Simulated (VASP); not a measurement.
# How the atoms sit in HfSiO₄

Hafnon (HfSiO₄) in the tetragonal space group I4₁/amd; a = 6.513 Å and c = 5.929 Å. Cell and atoms were relaxed with LDA in VASP.

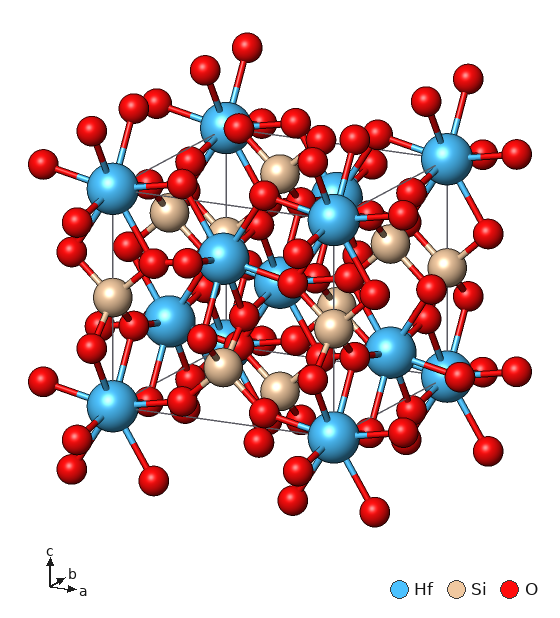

The frame is the conventional cell. Atoms beyond the cell are drawn where they complete the neighbours of those inside.

**How many O atoms surround each Hf, and how far away?** Eight O, four at 2.09 Å and four at 2.24 Å.

**How many O atoms surround each Si, and how far away?** Four O, 1.62 Å away.

**And seen from O: to which atoms is it bound?** To two Hf and one Si.

The run (VASP, cell relaxation, LDA, HfSiO4, 12 atoms, k-mesh 5×5×5, cutoff 560 eV) took 3.8 min on 8 MPI ranks of AMD EPYC 7R43 (Zen 3), shared host.
